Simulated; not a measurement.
# From J_ij to an ordering temperature, by hand: Y2Mn2O7

Given the computed couplings of Y2Mn2O7, work out by hand what they imply, and check the program's own numbers.

Method: PBEsol with U = 4 eV on Mn d; plane-wave spin-polarised DFT, collinear, default PAW files, exchange couplings from one run's states.

In doubt: couplings from runs with rigid moments are approximate, which bears on exchange couplings and what follows from them.

### Step 1. Starting point

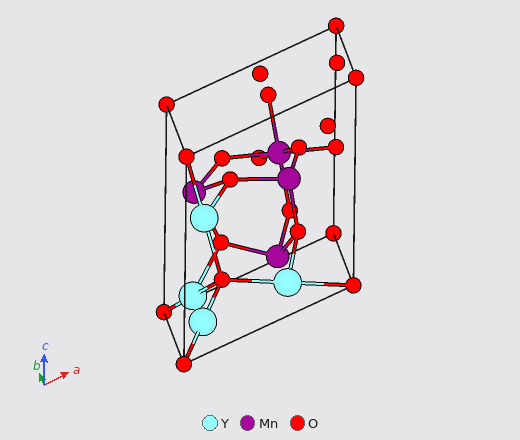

Start, viewed slightly off an axis; yttrium light teal, manganese purple, oxygen red. Bonds to atoms that aren't drawn are left out. Some periodic images of atoms are drawn too.

### Step 2. What the run gave

File input.yaml:

```yaml
crystal:
  lattice:
    - [0.0, 4.95495, 4.95495]
    - [4.95495, 0.0, 4.95495]
    - [4.95495, 4.95495, 0.0]
  atoms:
    - { symbol: "Y", position: [0.125, 0.125, 0.125] }
    - { symbol: "Y", position: [0.625, 0.125, 0.125] }
    - { symbol: "Y", position: [0.125, 0.125, 0.625] }
    - { symbol: "Y", position: [0.125, 0.625, 0.125] }
    - { symbol: Mn, position: [0.625, 0.625, 0.625], spin: 2.8 }
    - { symbol: Mn, position: [0.125, 0.625, 0.625], spin: 2.8 }
    - { symbol: Mn, position: [0.625, 0.625, 0.125], spin: 2.8 }
    - { symbol: Mn, position: [0.625, 0.125, 0.625], spin: 2.8 }
    - { symbol: O, position: [0.54712, 0.95288, 0.95288] }
    - { symbol: O, position: [0.70288, 0.29712, 0.70288] }
    - { symbol: O, position: [0.95288, 0.54712, 0.54712] }
    - { symbol: O, position: [0.29712, 0.70288, 0.29712] }
    - { symbol: O, position: [0.95288, 0.54712, 0.95288] }
    - { symbol: O, position: [0.70288, 0.70288, 0.29712] }
    - { symbol: O, position: [0.54712, 0.95288, 0.54712] }
    - { symbol: O, position: [0.29712, 0.29712, 0.70288] }
    - { symbol: O, position: [0.70288, 0.29712, 0.29712] }
    - { symbol: O, position: [0.95288, 0.95288, 0.54712] }
    - { symbol: O, position: [0.29712, 0.70288, 0.70288] }
    - { symbol: O, position: [0.54712, 0.54712, 0.95288] }
    - { symbol: O, position: [0.0, 0.0, 0.0] }
    - { symbol: O, position: [0.25, 0.25, 0.25] }
magnetization:
  spin_polarized: true
kpoints:
  mp_grid: { grid: [4, 4, 4] }
  band_path:
    path:
      - [0.0, 0.0, 0.0]
      - [0.5, 0.0, 0.0]
      - [0.5, 0.5, 0.0]
      - [0.0, 0.0, 0.0]
      - [0.0, 0.0, 0.5]
      - [0.5, 0.5, 0.5]
      - [0.0, 0.5, 0.0]
    npoints: 11
hamiltonian:
  xc: pbesol
  hubbard:
    sites: [{ species: Mn, l: d, u_eff: 4.0, starting_ns: occupation_matrices }]
scf:
  occupations: { method: fermi_dirac, width: 0.05 }
  lower_state_search: "off"
output:
  write_bands: true
  eigenstates:
    nscf_kmesh: { grid: [6, 6, 6] }
    top_band: c141
    exchange_couplings: { magnetic: [{ species: Mn }] }
checkpoint:
  read: ground.run
```

Launch:

```bash
$ dft run input.yaml --threads 32 --pin off --max-ram 143360MiB --backend cuda --events-out ev --progress --plain --runs-dir out
```

Numbers of over 12 decimals in the logs are rounded to 6 here.

The program printed:

```text
Warning: checkpoint.read: this deck types DFT+U occupations (hamiltonian.hubbard.sites[].starting_ns) that are not shown to be those of the saved run. The run lays them and its moments on the saved charge alone, without the saved matrices and orbitals. Where it can, it adopts starting moments for atoms that the deck gives none. It can end on another state than the saved one. A deck that types no starting_ns takes the saved state as far as its other differences allow
[...]
k-point 7 ↓: bands = ["-67.5442", "-67.5442", "-67.5436", "-67.5436", "-36.4368", "-36.4368", "-36.4345", "-36.4345", "-36.4311", "-36.4311", "-36.4286", "-36.4286", "-36.4053", "-36.4053", "-36.3957", "-36.3957", "-29.8224", "-29.8224", "-29.7768", "-29.7768", "-11.2884", "-11.2884", "-10.3646", "-10.3646", "-10.1851", "-10.1851", "-10.1264", "-10.1264", "-9.9104", "-9.9104", "-9.8915", "-9.8915", "-6.8975", "-6.8 [...]
Occupation matrices written to <dir>
[key lines of the parts left out:]
SCF converged after 14 iterations
```

Wall time 18 s (1 × NVIDIA GB200 with 32 threads of Arm Neoverse V2, shared host); peak memory 6.1 GiB.

This run about the ferromagnetic state, at constrained moments, gave the couplings below. The convention is E = −Σ J_ij e_i·e_j over ordered pairs of unit vectors, so every pair counts twice and J > 0 favours parallel moments. The Mn atoms that carry the moments see the same couplings, so one of them stands for all; s is +1 for neighbours whose moment is parallel in this state and −1 for opposed ones.

| distance (Å) | neighbours z | s | J (meV) |
| --- | --- | --- | --- |
| 3.50 | 6 | +1 | 3.12 |
| 6.07 | 12 | +1 | -0.0236 |
| 7.01 | 6 | +1 | 0.308 |
| 7.01 | 6 | +1 | -0.157 |

Shells beyond 7.01 Å are left out: from this cut on the running sum stays, over the next shells, within 2.5 % of the sum out to 7.8 Å, so closeness to the program's value is partly built in; the exercise shows the formula.

### Step 3. Mean-field temperature

Replace the neighbours of one spin by their thermal mean, ⟨e_j⟩ = s_j m ẑ. Since each pair enters the energy twice, the spin feels E = −h e_z with h = 2 J₀ m and J₀ = Σ z s J. A classical unit vector in this field has m = L(h/k_BT), and the Langevin function starts as L(x) ≈ x/3. A solution with m ≠ 0 first appears where 2 J₀/(3 k_BT) = 1.

| distance (Å) | z × s × J | term (meV) | running J₀ (meV) | 2 J₀/3k_B (K) |
| --- | --- | --- | --- | --- |
| 3.50 | 6 × (+1) × (3.12) | 18.7 | 18.7 | 145 |
| 6.07 | 12 × (+1) × (-0.0236) | -0.283 | 18.4 | 143 |
| 7.01 | 6 × (+1) × (0.308) | 1.85 | 20.3 | 157 |
| 7.01 | 6 × (+1) × (-0.157) | -0.942 | 19.3 | 150 |

With k_B = 0.08617 meV/K: T = 2 × 19.34 / (3 × 0.08617) = 150 K. The program, summing all shells, gives 146 K.

### Step 4. Energies of other orders

The energy of a collinear order is −Σ z s J a spin, with the signs s of that order. Summed by program over every pair out to 7.8 Å, against the free energies of self-consistent runs at a smearing of 0.05 eV (meV a magnetic atom, above «ferro ++++»; q in fractions of the reciprocal vectors of the smallest cell):

| typed order | from the couplings | self-consistent | largest moment (μB) |
| --- | --- | --- | --- |
| ferri +++− | 18.2 | 17.7 | 2.74 |
| antiferro ++−− | 24.3 | 23.5 | 2.72 |

### Step 5. Results

- J₀ from the table: 19.3 meV
- mean-field temperature by hand: 150 K
- mean-field temperature of the program: 146 K

What this shows: The table gives J₀ = 19.3 meV and a mean-field temperature of 150 K, 2.2 % from the program's value. Summed by distance, the neighbours at 3.50 Å support the order most, with 18.7 meV. The negative terms, 2 of 4, work against the order and lower J₀ by 1.23 meV together. The couplings miss the energies of the other orders by up to 3 %; leaving out the last 1 Å of pairs moves the sums by up to 0.335 meV. Fluctuations lower the estimate: 84.1 K by Tyablikov, against 146 K in mean field.

To bear in mind: In sibling runs with other settings (the kind of rotation, the Hubbard U, the functional and Hund's J; 7 of 7 at rigid moments) the mean-field temperature, where this order stays the lowest by its couplings, runs from 65.9 to 152 K; it is not, or not firmly, in 1 (U = 0). This exercise is set only for crystals whose listed pairs give the program's mean-field value within 4 %, so that agreement is no test of the method. Temperatures are for classical spins of fixed length. The cell is a database entry; whether it is the phase that this substance takes at low temperature was not checked, so the results belong to this structure alone. The program's own search for lower states was off in the run that this rests on.

[Logs and program files are shortened in this print: banners, set-up blocks, solver, clock and traceback lines can be left out without a mark of their own.]

[Logs are printed without paths, hosts, clocks, repeated set-up lines and the standing remarks that a program may print on its own settings, such as how far it seeks lower states.]

[Hosts, paths, dates, database ids (printed as entryN), source tags and the programs' standing remarks are cut or masked in the printed files.]

[Where a cell is said to come from a database of computed structures, the database is the Materials Project.]
